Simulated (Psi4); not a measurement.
**C4H4N2 (pyrazine): SVWN5/cc-pVDZ**

What is the vertical ionisation energy of C4H4N2 (pyrazine) at SVWN5/cc-pVDZ? 

Program for the calculation: Psi4 1.11.

2 further runs of the same task are left out: 2 set aside as unsound or not needed.

**What is known from experiment.**

Pyrazine is a planar aromatic ring with two nitrogen atoms opposite each other, whose lone pairs (n) lie in the ring plane and whose π orbitals extend above and below it.

X-ray absorption of the vapour probes the empty orbitals from the 1s levels. At the carbon K-edge, the ground state has pre-edge peaks at 285.3 eV (1s → 1π*) and 285.8 eV (1s → 2π*), a σ*/Rydberg shoulder near 288.2 eV and a 3π* peak near 289.1 eV [2]. At the nitrogen K-edge, the 1π* and 3π* peaks lie at 398.7 and 402.9 eV [2]. The pre-edge positions come from earlier synchrotron work, to which the energy scale was aligned [2]. The 1π*–3π* separations, 3.8 eV for carbon and 4.2 eV for nitrogen, are unaffected by a uniform offset. A non-relativistic calculation should place the absolute energies too low, by roughly 0.1 eV for carbon and 0.2 eV for nitrogen.

Excitation at 266 nm opens vacancies in the π and n orbitals, giving transient bands assigned with the help of calculated spectra [2]:

- **¹B₂u (ππ*):** C 1s → π at 281.4 eV, seen only in about the first 50 fs [2].
- **¹B₃u (nπ*):** C 1s → π* at 287.2 eV; N 1s → n, 1π* and 3π* near 395.3, 397.6 and 401 eV [2].
- **¹Au (nπ*):** C 1s → π* at 284.2 eV; N 1s → n and 1π* at about 396.4 and 399.5 eV [2].

A carbon 1s → n band centred at 282.2 eV, initially broad, is shared by both nπ* states [2]. These bands belong to moving molecules, so a spectrum computed at one fixed geometry is not their direct counterpart.

The ring mode Q6a in S₁ (¹B₃u) appears as quantum beats in time-resolved photoelectron imaging of a molecular beam. Their Fourier transform gives 560 ± 40 cm⁻¹ for pyrazine-h4 and 550 ± 40 cm⁻¹ for pyrazine-d4, assigned by agreement with the known S₁ frequencies [1]. The difference lies well within the uncertainties and does not determine the isotope shift.

Sources

[1] "Ultrafast Internal Conversion of Aromatic Molecules Studied by Photoelectron Spectroscopy using Sub-20 fs Laser Pulses" (2014, doi:10.3390/molecules19022410)
[2] "Electronic dynamics created at conical intersections and its dephasing in aqueous solution" (2024, doi:10.1038/s41567-024-02703-w)

The runs below aren't set against these values.

### 1 The molecule

The species is C4H4N2 (10 atoms), meant as a singlet with charge 0. As SMILES, `c1cnccn1`. Geometry: relaxed at PBE0-D4/def2-TZVP.

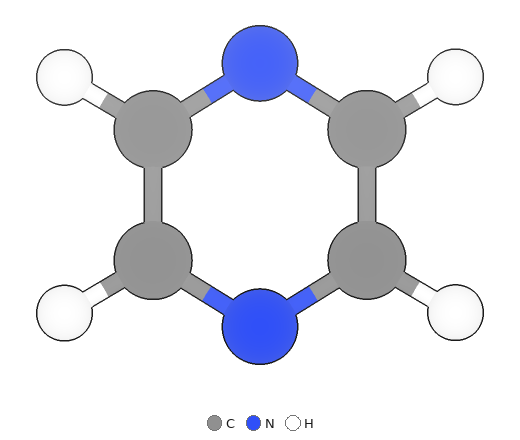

Viewed from a chosen angle; carbon grey, nitrogen blue, hydrogen white.

### 2 The energy at SVWN5/cc-pVDZ

Input file job.in:

```
memory 1600 MB

molecule molecule1 {
  0 1
  C
  C 1 1.388385
  N 2 1.326633 1 121.96822
  C 3 1.32662 2 116.06406 1 0.00648
  C 4 1.388316 3 121.96891 2 -0.00974
  N 1 1.326647 2 121.96709 3 0.00017
  H 1 1.086137 6 117.21522 5 179.99659
  H 2 1.086159 3 117.21855 4 -179.99679
  H 4 1.086137 3 117.21458 2 -179.99986
  H 5 1.086169 6 117.21206 1 -179.99268
  units angstrom
  symmetry c1
}

set {
  basis cc-pVDZ
  puream true
  e_convergence 1e-09
  d_convergence 1e-08
  scf_type pk
  dft_radial_points 99
  dft_spherical_points 590
}

energy_value, wavefunction = energy("scf", dft_functional={"name": "SVWN5", "x_functionals": {"LDA_X": {}}, "c_functionals": {"LDA_C_VWN": {}}}, return_wfn=True)
oeprop(wavefunction, "MAYER_INDICES", "QUADRUPOLE", "MULLIKEN_CHARGES", title="SCF")
print_variables()
```

Run with:

```sh
$ psi4 job.in job.out -n 1
```

job.out:

```text
Psi4 1.11 release

   => Loading Basis Set <=

    Name: CC-PVDZ
    Role: ORBITAL
    Keyword: BASIS

         ---------------------------------------------------------
                                   SCF
                              RKS Reference
                        1 Threads,   1525 MiB Core
         ---------------------------------------------------------

  ==> Geometry <==

    Molecular point group: c1
    Full point group: C1

    Geometry (in Angstrom), charge = 0, multiplicity = 1:

       Center              X                  Y                   Z               Mass
    ------------   -----------------  -----------------  -----------------  -----------------
         C           -0.000033176729     1.125445584211    -0.694210880694    12.000000000000
         C           -0.000033176729     1.125445584211     0.694174119306    12.000000000000
         N           -0.000033176729     0.000007232753     1.396558368672    14.003074004430
         C            0.000101602181    -1.125426215581     0.694190829839    12.000000000000
         C            0.000034593162    -1.125455067106    -0.694125168244    12.000000000000
         N           -0.000036516048    -0.000018496533    -1.396580345828    14.003074004430
         H           -0.000033261404     2.058221955108    -1.250647601862     1.007825032230
         H           -0.000088302078     2.058284159935     1.250549497881     1.007825032230
         H            0.000101708528    -2.058202489425     1.250627713701     1.007825032230
         H            0.000156595436    -2.058264830473    -1.250568361251     1.007825032230

  Running in c1 symmetry.

  Rotational constants: A =      0.21647  B =      0.20055  C =      0.10410 [cm^-1]
  Rotational constants: A =   6489.54080  B =   6012.22958  C =   3120.88672 [MHz]
  Nuclear repulsion =  209.929123798568753

  Charge       = 0
  Multiplicity = 1
  Electrons    = 42
  Nalpha       = 21
  Nbeta        = 21

  ==> Algorithm <==

  SCF Algorithm Type is PK.
  DIIS enabled.
  MOM disabled.
  Fractional occupation disabled.
  Guess Type is SAD.
  Energy threshold   = 1.00e-09
  Density threshold  = 1.00e-08
  Integral threshold = 1.00e-12

  ==> Primary Basis <==

  Basis Set: CC-PVDZ
    Blend: CC-PVDZ
    Number of shells: 48
    Number of basis functions: 104
    Number of Cartesian functions: 110
    Spherical Harmonics?: true
    Max angular momentum: 2

  ==> DFT Potential <==

   => LibXC <=

    Version 7.1.2

   => Composite Functional: SVWN5 <=

    Slater exchange
    Vosko, Wilk & Nusair (VWN5)

    Deriv               =              1
    GGA                 =          FALSE
    Meta                =          FALSE

    Exchange Hybrid     =          FALSE
    MP2 Hybrid          =          FALSE

   => Exchange Functionals <=

    1.0000         XC_LDA_X

   => Correlation Functionals <=

    1.0000     XC_LDA_C_VWN

   => LibXC Density Thresholds  <==

    XC_LDA_C_VWN:  1.00E-15
    XC_LDA_X:  1.00E-15

   => Molecular Quadrature <=

    Radial Scheme          =       TREUTLER
    Pruning Scheme         =           NONE
    Nuclear Scheme         =       TREUTLER

    Blocking Scheme        =         OCTREE
    BS radius alpha        =              1
    Pruning alpha          =              1
    Radial Points          =             99
    Spherical Points       =            590
    Total Points           =         543919
    Total Blocks           =           3859
    Max Points             =            256
    Max Functions          =            104
    Weights Tolerance      =       1.00E-15

  ==> Integral Setup <==

  Using in-core PK algorithm.
   Calculation information:
      Number of atoms:                  10
      Number of AO shells:              48
      Number of primitives:            152
      Number of atomic orbitals:       110
      Number of basis functions:       104

      Integral cutoff                 1.00e-12
      Number of threads:                 1

  Performing in-core PK
  Using 29817060 doubles for integral storage.
  We computed 685038 shell quartets total.
  Whereas there are 692076 unique shell quartets.

  ==> DiskJK: Disk-Based J/K Matrices <==

    J tasked:                  Yes
    K tasked:                   No
    wK tasked:                  No
    Memory [MiB]:              892
    Schwarz Cutoff:          1E-12

  Cached 50.0% of DFT collocation blocks in 0.182 [GiB].

  Minimum eigenvalue in the overlap matrix is 1.7243352877E-03.
  Reciprocal condition number of the overlap matrix is 3.0770485231E-04.
    Using symmetric orthogonalization.

  ==> Pre-Iterations <==

  SCF Guess: Superposition of Atomic Densities via on-the-fly atomic UHF (no occupation information).

   -------------------------
    Irrep   Nso     Nmo
   -------------------------
     A        104     104
   -------------------------
    Total     104     104
   -------------------------

  ==> Iterations <==

                        Total Energy        Delta E     RMS |[F,P]|

   @RKS iter SAD:  -261.86005200177033   -2.61860e+02   0.00000e+00
   @RKS iter   1:  -261.67011824657146    1.89934e-01   7.51205e-03 DIIS/ADIIS
   @RKS iter   2:  -261.45814732849425    2.11971e-01   9.93838e-03 DIIS/ADIIS
   @RKS iter   3:  -262.01844699764041   -5.60300e-01   1.59089e-03 DIIS/ADIIS
   @RKS iter   4:  -262.02735800266038   -8.91101e-03   9.16871e-04 DIIS/ADIIS
   @RKS iter   5:  -262.03121053662886   -3.85253e-03   1.17839e-04 DIIS/ADIIS
   @RKS iter   6:  -262.03127432792604   -6.37913e-05   1.23067e-05 DIIS
   @RKS iter   7:  -262.03127532483256   -9.96907e-07   2.35202e-06 DIIS
   @RKS iter   8:  -262.03127528635599    3.84766e-08   3.49253e-06 DIIS
   @RKS iter   9:  -262.03127535830316   -7.19472e-08   2.06754e-07 DIIS
   @RKS iter  10:  -262.03127535825723    4.59295e-11   2.18199e-07 DIIS
   @RKS iter  11:  -262.03127535854560   -2.88367e-10   1.22897e-08 DIIS
   @RKS iter  12:  -262.03127535854651   -9.09495e-13   6.91332e-09 DIIS
  Energy and wave function converged.

  ==> Post-Iterations <==

   Electrons on quadrature grid:
      Ntotal   =   42.0000007611 ; deviation = 7.611e-07

    Orbital Energies [Eh]
    ---------------------

    Doubly Occupied:

       1A    -13.879925     2A    -13.879850     3A     -9.828275
       4A     -9.828259     5A     -9.828071     6A     -9.828032
       7A     -0.908064     8A     -0.834764     9A     -0.709947
      10A     -0.601526    11A     -0.599189    12A     -0.479922
      13A     -0.476270    14A     -0.436274    15A     -0.398925
      16A     -0.392920    17A     -0.345856    18A     -0.312169
      19A     -0.262600    20A     -0.262522    21A     -0.204790

    Virtual:

      22A     -0.089627    23A     -0.067407    24A      0.050416
      25A      0.066105    26A      0.073826    27A      0.098049
      28A      0.107198    29A      0.133775    30A      0.227242
      31A      0.258926    32A      0.260242    33A      0.334411
      34A      0.372420    35A      0.388073    36A      0.390527
      37A      0.397356    38A      0.438566    39A      0.443082
      40A      0.470685    41A      0.472998    42A      0.479920
      43A      0.513538    44A      0.522223    45A      0.557966
      46A      0.605657    47A      0.620790    48A      0.668307
      49A      0.713315    50A      0.752421    51A      0.797619
      52A      0.803137    53A      0.807533    54A      0.827139
      55A      0.828763    56A      0.836317    57A      0.900293
      58A      0.923937    59A      0.961787    60A      0.989486
      61A      1.023776    62A      1.088237    63A      1.097970
      64A      1.117059    65A      1.117203    66A      1.189880
      67A      1.287670    68A      1.314571    69A      1.418347
      70A      1.465360    71A      1.484096    72A      1.497732
      73A      1.499918    74A      1.549043    75A      1.557694
      76A      1.569238    77A      1.571693    78A      1.611309
      79A      1.630674    80A      1.687911    81A      1.750679
      82A      1.753963    83A      1.824609    84A      1.857096
      85A      1.886853    86A      1.920420    87A      1.980013
      88A      2.060332    89A      2.087351    90A      2.109784
      91A      2.124266    92A      2.147719    93A      2.305693
      94A      2.385094    95A      2.441570    96A      2.451589
      97A      2.467622    98A      2.489442    99A      2.697027
     100A      2.745319   101A      2.791400   102A      2.792467
     103A      2.881335   104A      3.343055

    Final Occupation by Irrep:
              A
    DOCC [    21 ]
    NA   [    21 ]
    NB   [    21 ]

  @RKS Final Energy:  -262.03127535854651

   => Energetics <=

    Nuclear Repulsion Energy =            209.9291237985687530
    One-Electron Energy =                -771.6166716127205518
    Two-Electron Energy =                 334.3428687119568963
    DFT Exchange-Correlation Energy =     -34.6865962563515779
    Empirical Dispersion Energy =           0.0000000000000000
    VV10 Nonlocal Energy =                  0.0000000000000000
    Total Energy =                       -262.0312753585465089

Computation Completed

Properties will be evaluated at   0.000000,   0.000000,   0.000000 [a0]

Properties computed using the SCF density matrix

 Multipole Moments:

 ------------------------------------------------------------------------------------
     Multipole            Electronic (a.u.)      Nuclear  (a.u.)        Total (a.u.)
 ------------------------------------------------------------------------------------

 L = 1.  Multiply by 2.5417464519 to convert [e a0] to [Debye]
 Dipole X            :         -0.0000675            0.0001284            0.0000609
 Dipole Y            :          0.0000113            0.0000364            0.0000477
 Dipole Z            :          0.0000493           -0.0000363            0.0000130
 Magnitude           :                                                    0.0000784

 ------------------------------------------------------------------------------------

	total time  =         33 seconds =       0.55 minutes

Properties will be evaluated at   0.000000,   0.000000,   0.000000 [a0]

Properties computed using the SCF density matrix

 Multipole Moments:

 ------------------------------------------------------------------------------------
     Multipole            Electronic (a.u.)      Nuclear  (a.u.)        Total (a.u.)
 ------------------------------------------------------------------------------------

 L = 1.  Multiply by 2.5417464519 to convert [e a0] to [Debye]
 Dipole X            :         -0.0000675            0.0001284            0.0000609
 Dipole Y            :          0.0000113            0.0000364            0.0000477
 Dipole Z            :          0.0000493           -0.0000363            0.0000130
 Magnitude           :                                                    0.0000784

 L = 2.  Multiply by 1.3450342976 to convert [e a0^2] to [Debye ang]
 Quadrupole XX       :        -26.2615063            0.0000005          -26.2615058
 Quadrupole XY       :          0.0074024           -0.0076763           -0.0002740
 Quadrupole XZ       :         -0.0007071            0.0006225           -0.0000846
 Quadrupole YY       :       -189.4700161          169.0699064          -20.4001097
 Quadrupole YZ       :          0.0014893           -0.0017436           -0.0002543
 Quadrupole ZZ       :       -190.7300978          161.1506234          -29.5794743
 Traceless XX        :        109.2257004         -110.0735096           -0.8478092
 Traceless YY        :        -53.9828093           58.9963963            5.0135869
 Traceless ZZ        :        -55.2428910           51.0771133           -4.1657777

 ------------------------------------------------------------------------------------
  Mulliken Charges: (a.u.)
   Center  Symbol    Alpha    Beta     Spin     Total
       1     C     2.99841  2.99841  0.00000  0.00319
       2     C     2.99841  2.99841  0.00000  0.00317
       3     N     3.54114  3.54114  0.00000 -0.08227
       4     C     2.99840  2.99840  0.00000  0.00320
       5     C     2.99842  2.99842  0.00000  0.00317
       6     N     3.54115  3.54115  0.00000 -0.08230
       7     H     0.48102  0.48102  0.00000  0.03796
       8     H     0.48102  0.48102  0.00000  0.03797
       9     H     0.48102  0.48102  0.00000  0.03795
      10     H     0.48102  0.48102  0.00000  0.03797

   Total alpha = 21.00000, Total beta = 21.00000, Total charge = -0.00000

  Mayer Bond Indices:

  Irrep: 1 Size: 10 x 10

                 1                   2                   3                   4                   5

    1     0.00000000000000     1.41272436851348     0.01041455057506     0.10463557403770     0.02149420832647
    2     1.41272436851348     0.00000000000000     1.58085718468690     0.02149164813315     0.10464511374903
    3     0.01041455057506     1.58085718468690     0.00000000000000     1.58082586109248     0.01041242723983
    4     0.10463557403770     0.02149164813315     1.58082586109248     0.00000000000000     1.41279848785171
    5     0.02149420832647     0.10464511374903     0.01041242723983     1.41279848785171     0.00000000000000
    6     1.58085198554342     0.01041495592478     0.08517937929018     0.01040919860809     1.58078730728738
    7     0.94395910084137     0.00242971484639     0.01139667432773     0.00065823686012     0.00887273146209
    8     0.00242917427146     0.94395477453311     0.00969166771905     0.00887226715014     0.00065825475456
    9     0.00065819392586     0.00887287796765     0.00969144199054     0.94395565278579     0.00242702473320
   10     0.00887270323135     0.00065832326947     0.01139939494986     0.00242843969532     0.94395644581980

                 6                   7                   8                   9                  10

    1     1.58085198554342     0.94395910084137     0.00242917427146     0.00065819392586     0.00887270323135
    2     0.01041495592478     0.00242971484639     0.94395477453311     0.00887287796765     0.00065832326947
    3     0.08517937929018     0.01139667432773     0.00969166771905     0.00969144199054     0.01139939494986
    4     0.01040919860809     0.00065823686012     0.00887226715014     0.94395565278579     0.00242843969532
    5     1.58078730728738     0.00887273146209     0.00065825475456     0.00242702473320     0.94395644581980
    6     0.00000000000000     0.00969041956159     0.01139803817060     0.01139901263874     0.00968930179368
    7     0.00969041956159     0.00000000000000    -0.00121960371321     0.00070873934723     0.00292770215023
    8     0.01139803817060    -0.00121960371321     0.00000000000000     0.00292739485254     0.00070867582103
    9     0.01139901263874     0.00070873934723     0.00292739485254     0.00000000000000    -0.00121899320756
   10     0.00968930179368     0.00292770215023     0.00070867582103    -0.00121899320756     0.00000000000000

  Atomic Valences:

 #  #
 Irrep: 1
      1:    4.086039859266171
      2:    4.086048961623965
      3:    3.309868581871619
      4:    4.086075366214492
      5:    4.086052001224070
      6:    3.309819598818452
      7:    0.979423715683531
      8:    0.979420643559287
      9:    0.979421345033987
     10:    0.979421993523183

  Variable Map:
  ----------------------------------------------------------------------------
  "CURRENT ENERGY"              =>    -262.031275358547
  "CURRENT REFERENCE ENERGY"    =>    -262.031275358547
  "DD SOLVATION ENERGY"         =>       0.000000000000
  "DFT FUNCTIONAL TOTAL ENERGY" =>    -262.031275358547
  "DFT TOTAL ENERGY"            =>    -262.031275358547
  "DFT VV10 ENERGY"             =>       0.000000000000
  "DFT XC ENERGY"               =>     -34.686596256352
  "GRID ELECTRONS ALPHA"        =>      21.000000380563
  "GRID ELECTRONS BETA"         =>      21.000000380563
  "GRID ELECTRONS TOTAL"        =>      42.000000761126
  "NUCLEAR REPULSION ENERGY"    =>     209.929123798569
  "ONE-ELECTRON ENERGY"         =>    -771.616671612721
  "PCM POLARIZATION ENERGY"     =>       0.000000000000
  "PE ENERGY"                   =>       0.000000000000
  "SCF ITERATION ENERGY"        =>    -262.031275358547
  "SCF ITERATIONS"              =>      12.000000000000
  "SCF TOTAL ENERGY"            =>    -262.031275358547
  "TWO-ELECTRON ENERGY"         =>     334.342868711957
  "XC GRID RADIAL POINTS"       =>      99.000000000000
  "XC GRID SPHERICAL POINTS"    =>     590.000000000000
  "XC GRID TOTAL POINTS"        =>  543919.000000000000

  Array Variable Map:
  ----------------------------------------------------------------------------
  "CURRENT DIPOLE"              =>       0.000060884799 ... 0.000013005639 1 by 3
  "SCF DIPOLE"                  =>       0.000060884799 ... 0.000013005639 1 by 3
  "SCF QUADRUPOLE"              =>     -26.261505834588 ... -29.579474339971 1 by 6
  "SCF TOTAL ENERGIES"          =>    -261.860052001770 ... -262.031275358547 1 by 13

    Psi4 run time: 0:00:33.92
```

Wall time 36 s (1 thread of Intel Xeon Platinum 8488C (Sapphire Rapids), shared host); peak memory 0.69 GiB.

(Continued in part 2 of 2.)
